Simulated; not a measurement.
**The self-interstitial F_i (6-fold void) in LiTaF6 (R-3) at charge 0**

Wanted: the geometry of F_i (6-fold void) at charge 0 in LiTaF6 (R-3), and the states that it brings. We take a cell of 64 host atoms with 1 F put in.

Program: an electronic-structure code. Level of theory: plane-wave PAW DFT, LDA; relaxation and single points of a defect supercell. Results are calculated unless marked as measured.

## Step 1: Starting point

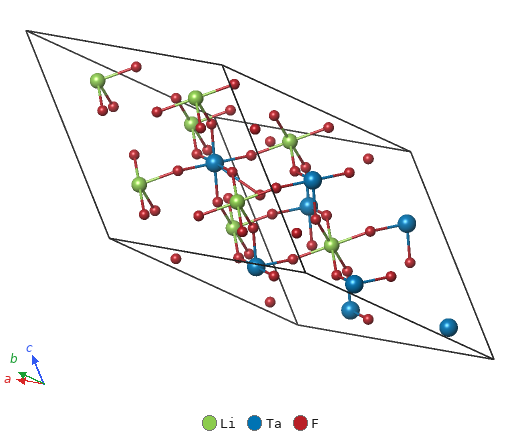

The cell as given, from a free direction (lithium green, tantalum blue, fluorine red). Bonds to atoms that aren't drawn are left out.

The cell holds 65 atoms: 8 Li, 8 Ta and 49 F. Cell: a = 10.633 Å, b = 10.633 Å, c = 10.633 Å, α = 56.4°, β = 56.4°, γ = 56.4°. It derives from LiTaF6 (space group R-3). Nearest the centre at fractional (0.403, 0.403, 0.403): F65 at 0.00 Å, F14 at 2.08 Å, F40 at 2.08 Å, F23 at 2.08 Å, F36 at 2.15 Å, F13 at 2.15 Å, F19 at 2.15 Å, Ta58 at 2.59 Å.

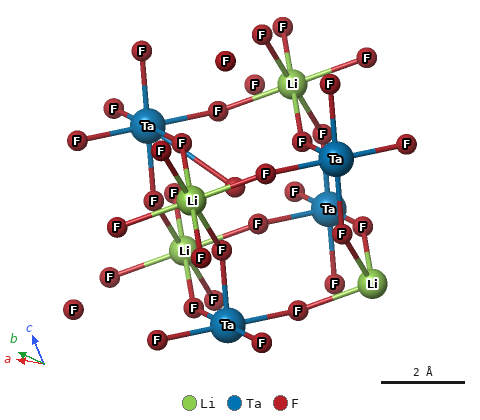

The atoms within 5 Å of the centre. Bonds to atoms that aren't drawn are left out.

Structure file:

```xyz
65
Lattice="5.0267 2.9022 8.9092 -5.0267 2.9022 8.9092 0.0000 -5.8043 8.9092" Properties=species:S:1:pos:R:3 pbc="T T T"
Li    0.0000    0.0000    6.6819
Ta    0.0000    0.0000    0.0000
F     0.9809   -1.2412    7.8146
F    -1.5653   -0.2289    7.8146
F     0.5844    1.4701    7.8146
F    -0.9809    1.2412    5.5492
F     1.5653    0.2289    5.5492
F    -0.5844   -1.4701    5.5492
Li    0.0000   -2.9022   11.1365
Ta    0.0000   -2.9022    4.4546
F     0.9809   -4.1433   12.2692
F    -1.5653   -3.1311   12.2692
F     0.5844   -1.4321   12.2692
F    -0.9809   -1.6610   10.0038
F     1.5653   -2.6733   10.0038
F    -0.5844   -4.3722   10.0038
Li   -2.5134    1.4511   11.1365
Ta   -2.5134    1.4511    4.4546
F    -1.5325    0.2099   12.2692
F    -4.0787    1.2222   12.2692
F    -1.9289    2.9211   12.2692
F    -3.4942    2.6923   10.0038
F    -0.9480    1.6800   10.0038
F    -3.0978   -0.0190   10.0038
Li   -2.5134   -1.4511   15.5911
Ta   -2.5134   -1.4511    8.9092
F    -1.5325   -2.6923   16.7239
F    -4.0787   -1.6800   16.7239
F    -1.9289    0.0190   16.7239
F    -3.4942   -0.2099   14.4584
F    -0.9480   -1.2222   14.4584
F    -3.0978   -2.9211   14.4584
Li    2.5134    1.4511   11.1365
Ta    2.5134    1.4511    4.4546
F     3.4942    0.2099   12.2692
F     0.9480    1.2222   12.2692
F     3.0978    2.9211   12.2692
F     1.5325    2.6923   10.0038
F     4.0787    1.6800   10.0038
F     1.9289   -0.0190   10.0038
Li    2.5134   -1.4511   15.5911
Ta    2.5134   -1.4511    8.9092
F     3.4942   -2.6923   16.7239
F     0.9480   -1.6800   16.7239
F     3.0978    0.0190   16.7239
F     1.5325   -0.2099   14.4584
F     4.0787   -1.2222   14.4584
F     1.9289   -2.9211   14.4584
Li    0.0000    2.9022   15.5911
Ta    0.0000    2.9022    8.9092
F     0.9809    1.6610   16.7239
F    -1.5653    2.6733   16.7239
F     0.5844    4.3722   16.7239
F    -0.9809    4.1433   14.4584
F     1.5653    3.1311   14.4584
F    -0.5844    1.4321   14.4584
Li    0.0000    0.0000   20.0457
Ta    0.0000    0.0000   13.3638
F     0.9809   -1.2412   21.1785
F    -1.5653   -0.2289   21.1785
F     0.5844    1.4701   21.1785
F    -0.9809    1.2412   18.9130
F     1.5653    0.2289   18.9130
F    -0.5844   -1.4701   18.9130
F     0.0000    0.0000   10.7715
```

Known beforehand: the electronic dielectric constant, 2.33, and the static one, (6.24, 6.24, 6.42), computed on the host (DFPT, LDA).

The cell's shortest repeat is 10.1 Å.

The run is spin-polarised, with the moment locked to 1 μB.

## Step 2: Relaxing the atoms, LDA

Random displacements of about 0.05 Å break the site symmetry at the start, so that the relaxation can reach a distorted minimum if there is one. Forces are taken at one point at (¼, ¼, ¼). The electron count is odd, so at least one spin is unpaired; this run locks the moment at 1 μB.

Input file q0_M1.relax/input.yaml:

```yaml
crystal:
  lattice:
    - [2.5133515, 1.45108418, 4.45460925]
    - [-2.5133515, 1.45108418, 4.45460925]
    - [0.0, -2.90216831, 4.45460926]
  atoms:
    - { symbol: Li, position: [0.5, 0.5, 0.5] }
    - { symbol: Ta, position: [0.0, 0.0, 0.0] }
    - { symbol: F, position: [0.63733918, 0.24706807, 0.86987392] }
    - { symbol: F, position: [0.24706807, 0.86987392, 0.63733918] }
    - { symbol: F, position: [0.86987392, 0.63733918, 0.24706807] }
    - { symbol: F, position: [0.36266082, 0.75293193, 0.13012608] }
    - { symbol: F, position: [0.75293193, 0.13012608, 0.36266082] }
    - { symbol: F, position: [0.13012608, 0.36266082, 0.75293193] }
  supercell: [2, 2, 2]
  defects:
    - { interstitial: { symbol: F, position: [0.403011, 0.403011, 0.403011] } }
basis:
  ecutwfc: 420
  xc_grid: 2
hamiltonian:
  xc: lda
kpoints:
  mp_grid: { grid: [1, 1, 1], shift: [0.25, 0.25, 0.25] }
magnetization:
  spin_polarized: true
  initial_magnetization: 1
  spin_locking: { lock_magnetization: hard }
scf:
  occupations: { method: fixed }
  max_iter: 60
output:
  forces: true
  charged_corrections: { epsilon: 2.33, static_epsilon: [6.24, 6.24, 6.42] }
relax:
  f_tol: 0.02
  max_steps: 80
  random_displacement: { amplitude: 0.05, seed: 3724 }
checkpoint:
  write: "../q0_M1.relax.run"
  compress: false
  write_wavefunctions: true
  write_every: 100000
```

Started as:

```sh
> dft run input.yaml --threads 4 --pin off --max-ram 6594MiB --backend cpu --events-out ev --progress --plain --runs-dir out
```

Numbers of over 12 decimals in the logs are rounded to 6 here.

The log of the run:

```text
[... repeated set-up lines and file paths are left out, and long positions are rounded to six places ...]
Engine: dft, aarch64-unknown-linux-gnu
Pseudopotentials: kind: paw
Pseudopotential: Li, paw, valence charge 3, recommended cutoff 420 eV (normal), Li.paw
Pseudopotential: Ta, paw, valence charge 13, recommended cutoff 420 eV (normal), Ta.paw
Pseudopotential: F, paw, valence charge 7, recommended cutoff 420 eV (normal), F.paw
Functional definition: SPW92
  exchange = slater_x
  correlation = pw_c
Crystal: 65 atoms, lattice volume = 779.824 Å³
Basis set: ecut = 420 eV, 15251 PW (Γ), exchange–correlation on 144×144×144 points (8 copies of the dense FFT grid, shifted against one another)
Bands: 301, of which v1, the nominal top of the filled ones, is band 236 counted from 1 (235 counted from 0)
Symmetry: 1 space group operations
k-points: 1
Non-local potential: Li, projectors of the file, l = 0: 3, l = 1: 2, l = 2: 1
Non-local potential: Ta, projectors of the file, l = 0: 3, l = 1: 2, l = 2: 2, l = 3: 1
Non-local potential: F, projectors of the file, l = 0: 2, l = 1: 2, l = 2: 1
PAW form: soft (Blöchl's): semilocal exchange-correlation on the pseudo side does not see the compensation charge
PAW frozen core: Ta, regenerated for the run's functional, and the local potential with it (the file was generated under x = pbe(κ = 0.804, μ = 0.219515), c = pbe(β = 0.066725))
PAW frozen core: F, regenerated for the run's functional, and the local potential with it (the file was generated under x = pbe(κ = 0.804, μ = 0.219515), c = pbe(β = 0.066725))
PAW one-centre angular grid: Li, 110 points (default); XC on 64 Gauss nodes
PAW one-centre angular grid: Ta, 590 points (default); XC on 64 Gauss nodes
PAW one-centre angular grid: F, 110 points (default); XC on 64 Gauss nodes
Initial density: superposition of atomic densities (chi_scale 0.1, normalization cell, long waves kept (reshape's long-wave potential 0.18 eV rms))
Starting moments: Σ|m| = 1 μB on 65 of 65 sites
Initial wavefunctions: pseudopotential atomic-orbital guess
Functional: x = slater, c = lda
SCF iter   1: F=—  HF=-118052.411415 eV  |F-HF|=—  |Δ(HF+E_count)|=         —  Δρ=5.36e-2 (↑4.43e-2 ↓5.36e-2)  dr2=1.07e2  dr2_m=7.63e-1  M=1.000 μB ∫|m|=1.069 μB  β_m=0.30  ethr=3.10e-3  ⟨swp⟩=5.0  Hψ=1800  notcnv=0  defer=114
preconditioner: auto → Resta (q_TF=auto, 2.508 Å⁻¹)  ε∞=4.0  [insulator: Δε(μ)=0.038 eV  Ē_g=15.125 eV  n_scr=198 (ndim 8)  ℏωp=26.3 eV  f_vac=0.063  ε∞_Penn≈4.0]
spin=Collinear: Resta preconditioning applied to the charge; magnetization (m = ρ↑ − ρ↓) channel mixes plain (no charge-response kernel on spin).
SCF iter   2: F=—  HF=-118039.415278 eV  |F-HF|=—  |Δ(HF+E_count)|=    1.30e1  Δρ=2.80e-2 (↑2.63e-2 ↓2.80e-2)  dr2=1.76e1  dr2_m=7.28e-1  M=1.000 μB ∫|m|=1.067 μB  β_m=0.32  ethr=3.10e-3  ⟨swp⟩=3.5  Hψ=1081  notcnv=0  defer=116
SCF iter   3: F=—  HF=-118036.489176 eV  |F-HF|=—  |Δ(HF+E_count)|=    2.93e0  Δρ=2.36e-2 (↑1.55e-2 ↓2.36e-2)  dr2=6.71e0  dr2_m=9.54e-1  M=1.000 μB ∫|m|=1.089 μB  β_m=0.41  ethr=3.10e-3  ⟨swp⟩=2.5  Hψ=948  notcnv=0  defer=114
SCF iter   4: F=—  HF=-118035.064399 eV  |F-HF|=—  |Δ(HF+E_count)|=    1.42e0  Δρ=2.40e-2 (↑7.44e-3 ↓2.40e-2)  dr2=2.83e0  dr2_m=9.69e-1  M=1.000 μB ∫|m|=1.080 μB  β_m=0.40  ethr=1.42e-3  ⟨swp⟩=2.5  Hψ=963  notcnv=0  defer=116
SCF iter   5: F=—  HF=-118034.517875 eV  |F-HF|=—  |Δ(HF+E_count)|=   5.47e-1  Δρ=1.60e-2 (↑3.44e-3 ↓1.60e-2)  dr2=8.93e-1  dr2_m=4.43e-1  M=1.000 μB ∫|m|=1.086 μB  β_m=0.59  ethr=6.00e-4  ⟨swp⟩=3.0  Hψ=870  notcnv=0  defer=127
SCF iter   6: F=—  HF=-118034.393941 eV  |F-HF|=—  |Δ(HF+E_count)|=   1.24e-1  Δρ=2.26e-2 (↑1.65e-3 ↓2.26e-2)  dr2=9.54e-1  dr2_m=8.85e-1  M=1.000 μB ∫|m|=1.087 μB  β_m=0.43  ethr=1.90e-4  ⟨swp⟩=2.0  Hψ=834  notcnv=0  defer=126
SCF iter   7: F=—  HF=-118034.375135 eV  |F-HF|=—  |Δ(HF+E_count)|=   1.88e-2  Δρ=1.85e-2 (↑1.11e-3 ↓1.85e-2)  dr2=6.62e-1  dr2_m=6.00e-1  M=1.000 μB ∫|m|=1.088 μB  β_m=0.47  ethr=1.90e-4  ⟨swp⟩=2.0  Hψ=707  notcnv=0  defer=122
SCF iter   8: F=—  HF=-118034.362826 eV  |F-HF|=—  |Δ(HF+E_count)|=   1.23e-2  Δρ=1.27e-2 (↑8.86e-4 ↓1.27e-2)  dr2=3.25e-1  dr2_m=2.88e-1  M=1.000 μB ∫|m|=1.078 μB  β_m=0.73  ethr=1.40e-4  ⟨swp⟩=2.0  Hψ=630  notcnv=0  defer=120
SCF iter   9: F=—  HF=-118034.369335 eV  |F-HF|=—  |Δ(HF+E_count)|=   6.51e-3  Δρ=1.67e-2 (↑7.25e-4 ↓1.67e-2)  dr2=5.05e-1  dr2_m=4.96e-1  M=1.000 μB ∫|m|=1.082 μB  β_m=0.59  ethr=6.91e-5  ⟨swp⟩=2.0  Hψ=681  notcnv=0  defer=122
SCF iter  10: F=—  HF=-118034.368636 eV  |F-HF|=—  |Δ(HF+E_count)|=   6.99e-4  Δρ=1.72e-2 (↑4.24e-4 ↓1.72e-2)  dr2=5.36e-1  dr2_m=5.25e-1  M=1.000 μB ∫|m|=1.082 μB  β_m=0.79  ethr=6.91e-5  ⟨swp⟩=1.5  Hψ=631  notcnv=0  defer=123
SCF iter  11: F=—  HF=-118034.357394 eV  |F-HF|=—  |Δ(HF+E_count)|=   1.12e-2  Δρ=1.14e-2 (↑4.28e-4 ↓1.14e-2)  dr2=2.25e-1  dr2_m=2.30e-1  M=1.000 μB ∫|m|=1.077 μB  β_m=0.72  ethr=6.91e-5  ⟨swp⟩=2.0  Hψ=631  notcnv=0  defer=120
SCF iter  12: F=—  HF=-118034.359060 eV  |F-HF|=—  |Δ(HF+E_count)|=   1.67e-3  Δρ=1.79e-2 (↑2.76e-4 ↓1.79e-2)  dr2=5.81e-1  dr2_m=5.73e-1  M=1.000 μB ∫|m|=1.087 μB  β_m=0.44  ethr=4.77e-5  ⟨swp⟩=2.0  Hψ=633  notcnv=0  defer=122  recentre
SCF iter  13: F=—  HF=-118034.355876 eV  |F-HF|=—  |Δ(HF+E_count)|=   3.18e-3  Δρ=1.07e-2 (↑1.22e-4 ↓1.07e-2)  dr2=1.99e-1  dr2_m=2.03e-1  M=1.000 μB ∫|m|=1.070 μB  β_m=0.72  ethr=4.77e-5  ⟨swp⟩=1.5  Hψ=483  notcnv=0  defer=120
SCF iter  14: F=—  HF=-118034.356439 eV  |F-HF|=—  |Δ(HF+E_count)|=   5.63e-4  Δρ=1.28e-2 (↑1.26e-4 ↓1.28e-2)  dr2=2.79e-1  dr2_m=2.93e-1  M=1.000 μB ∫|m|=1.075 μB  β_m=0.51  ethr=4.22e-5  ⟨swp⟩=2.0  Hψ=484  notcnv=0  defer=120
SCF iter  15: F=—  HF=-118034.355618 eV  |F-HF|=—  |Δ(HF+E_count)|=   8.21e-4  Δρ=1.03e-2 (↑1.07e-4 ↓1.03e-2)  dr2=1.88e-1  dr2_m=1.90e-1  M=1.000 μB ∫|m|=1.066 μB  β_m=0.48  ethr=4.22e-5  ⟨swp⟩=1.0  Hψ=482  notcnv=0  defer=120
SCF iter  16: F=—  HF=-118034.356542 eV  |F-HF|=—  |Δ(HF+E_count)|=   9.24e-4  Δρ=1.31e-2 (↑3.85e-5 ↓1.31e-2)  dr2=2.99e-1  dr2_m=3.05e-1  M=1.000 μB ∫|m|=1.074 μB  β_m=0.34  ethr=4.00e-5  ⟨swp⟩=1.5  Hψ=483  notcnv=0  defer=120
SCF iter  17: F=—  HF=-118034.355847 eV  |F-HF|=—  |Δ(HF+E_count)|=   6.95e-4  Δρ=1.05e-2 (↑2.06e-5 ↓1.05e-2)  dr2=1.96e-1  dr2_m=1.96e-1  M=1.000 μB ∫|m|=1.071 μB  β_m=0.67  ethr=4.00e-5  ⟨swp⟩=1.0  Hψ=556  notcnv=0  defer=120
SCF iter  18: F=—  HF=-118034.355438 eV  |F-HF|=—  |Δ(HF+E_count)|=   4.09e-4  Δρ=7.65e-3 (↑3.78e-5 ↓7.65e-3)  dr2=1.02e-1  dr2_m=1.04e-1  M=1.000 μB ∫|m|=1.068 μB  β_m=0.52  ethr=4.00e-5  ⟨swp⟩=1.0  Hψ=482  notcnv=0  defer=120
[...]
relax step  32: F+E_penalty+E_count = -118037.31608716 eV  Δ(F+E_penalty+E_count) = -6.662e-4 eV  max|allowed force component| = 3.309e-1 eV/Å  Δτ_max = 0.1935 Å  (9 SCF iters, dr2 threshold 2.16e-5 eV, accepted)
relax step  33: F+E_penalty+E_count = -118037.29624263 eV  Δ(F+E_penalty+E_count) = +1.984e-2 eV  max|allowed force component| = 6.792e-1 eV/Å  Δτ_max = 0.2000 Å  (7 SCF iters, dr2 threshold 1.00e-4 eV, rejected (line search))
relax step  34: F+E_penalty+E_count = -118037.34032921 eV  Δ(F+E_penalty+E_count) = -2.424e-2 eV  max|allowed force component| = 6.557e-2 eV/Å  Δτ_max = 0.0967 Å  (11 SCF iters, accepted)
relax step  35: F+E_penalty+E_count = -118037.34586366 eV  Δ(F+E_penalty+E_count) = -5.534e-3 eV  max|allowed force component| = 1.012e-1 eV/Å  Δτ_max = 0.0973 Å  (10 SCF iters, accepted)
relax step  36: F+E_penalty+E_count = -118037.34817063 eV  Δ(F+E_penalty+E_count) = -2.307e-3 eV  max|allowed force component| = 2.714e-2 eV/Å  Δτ_max = 0.0304 Å  (8 SCF iters, dr2 threshold 6.40e-7 eV, accepted)
relax step  37: F+E_penalty+E_count = -118037.34867770 eV  Δ(F+E_penalty+E_count) = -5.071e-4 eV  max|allowed force component| = 5.128e-2 eV/Å  Δτ_max = 0.0166 Å  (8 SCF iters, accepted)
SCF iter   1: F=—  HF=-118037.350032 eV  |F-HF|=—  |Δ(HF+E_count)|=         —  Δρ=4.49e-4 (↑1.82e-4 ↓4.49e-4)  dr2=3.21e-4  dr2_m=4.96e-4  M=1.000 μB ∫|m|=1.113 μB  β_m=0.30  ethr=5.65e-7  ⟨swp⟩=4.0  Hψ=1221  notcnv=0  defer=127
SCF iter   2: F=—  HF=-118037.350107 eV  |F-HF|=—  |Δ(HF+E_count)|=   7.49e-5  Δρ=3.10e-4 (↑1.30e-4 ↓3.10e-4)  dr2=1.28e-4  dr2_m=2.45e-4  M=1.000 μB ∫|m|=1.113 μB  β_m=0.59  ethr=6.80e-8  ⟨swp⟩=1.5  Hψ=826  notcnv=0  defer=101
SCF iter   3: F=—  HF=-118037.350233 eV  |F-HF|=—  |Δ(HF+E_count)|=   1.27e-4  Δρ=1.92e-4 (↑5.05e-5 ↓1.92e-4)  dr2=3.29e-4  dr2_m=4.90e-5  M=1.000 μB ∫|m|=1.113 μB  β_m=0.45  ethr=2.72e-8  ⟨swp⟩=2.0  Hψ=943  notcnv=0  defer=99
SCF iter   4: F=—  HF=-118037.350182 eV  |F-HF|=—  |Δ(HF+E_count)|=   5.17e-5  Δρ=1.79e-5 (↑1.18e-5 ↓1.79e-5)  dr2=3.57e-6  dr2_m=3.96e-7  M=1.000 μB ∫|m|=1.113 μB  β_m=0.46  ethr=2.72e-8  ⟨swp⟩=2.0  Hψ=895  notcnv=0  defer=99
SCF iter   5: F=—  HF=-118037.349048 eV  |F-HF|=—  |Δ(HF+E_count)|=   1.13e-3  Δρ=1.04e-5 (↑5.25e-6 ↓1.04e-5)  dr2=1.15e-6  dr2_m=1.52e-7  M=1.000 μB ∫|m|=1.113 μB  β_m=0.54  ethr=7.59e-10  ⟨swp⟩=2.0  Hψ=894  notcnv=0  defer=99
SCF iter   6: F=—  HF=-118037.349048 eV  |F-HF|=—  |Δ(HF+E_count)|=   1.36e-7  Δρ=4.79e-6 (↑3.65e-6 ↓4.79e-6)  dr2=3.51e-7  dr2_m=1.55e-8  M=1.000 μB ∫|m|=1.113 μB  β_m=0.50  ethr=2.45e-10  ⟨swp⟩=2.0  Hψ=940  notcnv=0  defer=99
iter 7 did not close the SCF: its close was put off for a magnetic moment that had not settled (scf_convergence_deferred on its scf_iter line)
SCF iter   7: F=-118037.349048 eV  HF=-118037.349048 eV  |F-HF|=1.80e-8  |Δ(HF+E_count)|=   6.01e-8  Δρ=1.81e-6 (↑9.38e-7 ↓1.81e-6)  dr2=4.84e-8  dr2_m=5.45e-9  M=1.000 μB ∫|m|=1.113 μB  β_m=0.74  ethr=2.12e-11  ⟨swp⟩=2.0  Hψ=1902  notcnv=0
SCF iter   8: F=-118037.349048 eV  HF=-118037.349048 eV  |F-HF|=3.49e-9  |Δ(HF+E_count)|=   4.00e-9  Δρ=6.27e-7 (↑3.82e-7 ↓6.27e-7)  dr2=7.39e-9  dr2_m=3.74e-10  M=1.000 μB ∫|m|=1.113 μB  ethr=1.03e-11  ⟨swp⟩=2.0  Hψ=1552  notcnv=0
SCF 38 converged in 8 iterations: F = -118037.349048 eV  dr2 = 7.39e-9
relax step  38: F+E_penalty+E_count = -118037.34904768 eV  Δ(F+E_penalty+E_count) = -3.700e-4 eV  max|allowed force component| = 7.911e-3 eV/Å  Δτ_max = 0.0064 Å  (8 SCF iters, accepted)
NSCF: frozen V_eff on 1 k-points
the band table was solved once a step of the walk had ended and its energy, with any forces and stress, was formed, with the checks that follow a solve (2441 applications of the Hamiltonian). They found nothing against the state; [...]
SCF converged after 8 iterations
Stability checked in part: among states of this total moment the steps that led to this state did not find it unstable. No probe was made; neither looks for a lower state of another moment (fixed_total_moment; see scf.lower_state_search)
Magnetization: 1.0000 μB (236.0000 up, 235.0000 down)
Absolute magnetization: 1.1136 μB (∫|ρ↑−ρ↓|, with the PAW one-centre terms)
Spin contamination: 0.0018 ħ² per cell (⟨S²⟩ above its minimum at these occupations)
Per-site moments (μB) at R_I (Å): [(-1.6551367027063945e-6, 0.791709), (-8.122079292264081e-5, 0.779418), (7.141091840698865e-5, 0.781317), [... 62 left out ...]
Free energy (F): -118037.349048 eV
Harris-Foulkes:  -118037.349048 eV  (|F-HF|=3.49e-9)
Internal energy: -118037.349048 eV  (E = F + TS)
E sigma→0 (E₀):  -118037.349048 eV
Fermi energy:    1.210976 (↑ 1.210976, ↓ 1.040544) eV
--- Per-component energies (eV) ---
  E_band       = -5221.614164
  E_kinetic    = 13110.698003
  E_local      = -40458.774595  (includes V_loc(G=0)·N_el)
  E_nonlocal   = 3610.523783
  E_hartree    = 14746.042062
  E_xc         = -5612.901760
  E_vxc        = -6653.167324  (∫ρ·V_xc dr)
  E_paw        = -74530.580294  (= ΣΔE_a)
  E_vpaw       = -4323.078312  (= ΣTr[D̂ρ^β])
  E_aug_tail   = 0.100191  (compensation charges beyond the density's cutoff)
  E_ewald      = -28910.076994
  E_core_change = 7.620556  (= ΣΔE_core)
  E_smearing   = -0.000000  (= −TS)
  E_closure    = 0.000000  (closes the sum)
  Σ components = -118037.349048   (vs F -118037.349048, Δ=0.00e0)
--- Forces (eV/Å), atoms counted from 1 ---
  atom   1  Li     0.00116796     0.00092421    -0.00004456
  atom   2  Ta    -0.00624377    -0.00176699    -0.00074595
  [... 10 atoms left out ...]
  atom  13  F     -0.00141453     0.00037624     0.00242071
  atom  14  F     -0.00001421    -0.00114233    -0.00036608
  [... 2 atoms left out ...]
  atom  17  Li    -0.00485818     0.00014117     0.00112200
  [... 1 atom left out ...]
  atom  19  F     -0.00129797    -0.00007769    -0.00150601
  [... 3 atoms left out ...]
  atom  23  F      0.00040429     0.00334756    -0.00207979
  [... 9 atoms left out ...]
  atom  33  Li    -0.00145721    -0.00163017     0.00165248
  [... 2 atoms left out ...]
  atom  36  F      0.00166847     0.00453542    -0.00130985
  [... 3 atoms left out ...]
  atom  40  F     -0.00020375     0.00127264     0.00246975
  [... 17 atoms left out ...]
  atom  58  Ta     0.00438797    -0.00259952     0.00057564
  [... 6 atoms left out ...]
  atom  65  F      0.00125543     0.00120717    -0.00359199
  max |Σ_I F_I| component: 5.99e-6 eV/Å
--- Band table (eV) ---
  k-point 0 ↑: bands = ["-65.0988", "-65.0823", "-65.0791", "-65.0782", [... 293 left out ...] "15.1645", "15.4210", "15.4838", "15.5375"]
  k-point 0 ↓: bands = ["-65.1061", "-65.0823", "-65.0791", "-65.0783", [... 293 left out ...] "15.1688", "15.4301", "15.4884", "15.5423"]
--- Relaxed structure (38 steps of the walk, 34 accepted, 0 SCFs on fresh bases) ---
  F+E_penalty+E_count = -118037.34904768 eV   max|allowed force component| = 7.911e-3 eV/Å
  atoms:
    - { symbol: Li, position: [0.247370, 0.245162, 0.258319] }
    - { symbol: Ta, position: [0.003973, -0.003503, 0.008238] }
    [... 10 atoms left out ...]
    - { symbol: F, position: [0.442831, 0.313667, 0.620959] }
    - { symbol: F, position: [0.182580, 0.373738, 0.571527] }
    [... 2 atoms left out ...]
    - { symbol: Li, position: [0.255949, 0.744948, 0.255501] }
    [... 1 atom left out ...]
    - { symbol: F, position: [0.323748, 0.620084, 0.435086] }
    [... 3 atoms left out ...]
    - { symbol: F, position: [0.261078, 0.622632, 0.082045] }
    [... 9 atoms left out ...]
    - { symbol: Li, position: [0.750688, 0.247975, 0.252929] }
    [... 2 atoms left out ...]
    - { symbol: F, position: [0.637877, 0.430366, 0.319046] }
    [... 3 atoms left out ...]
    - { symbol: F, position: [0.563691, 0.180264, 0.382091] }
    [... 17 atoms left out ...]
    - { symbol: Ta, position: [0.505397, 0.496519, 0.499211] }
    [... 6 atoms left out ...]
    - { symbol: F, position: [0.420506, 0.536257, 0.206306] }
```

It took 13 min on 4 threads of Arm Neoverse V2, shared host; peak memory 2.6 GiB.

(Part 1 of 3 ends here.)

[Logs are printed without paths, hosts, clocks, repeated set-up lines and the standing remarks that a program may print on its own settings, such as how far it seeks lower states.]

[Hosts, paths, dates, database ids (printed as entryN), source tags and the programs' standing remarks are cut or masked in the printed files.]

[A defect's name tells the site on which it was built; relaxed atoms can leave that site.]

[For some hosts the program warned that the k-mesh of the response run may be too coarse for force constants and the static dielectric constant; such warnings are not shown here.]
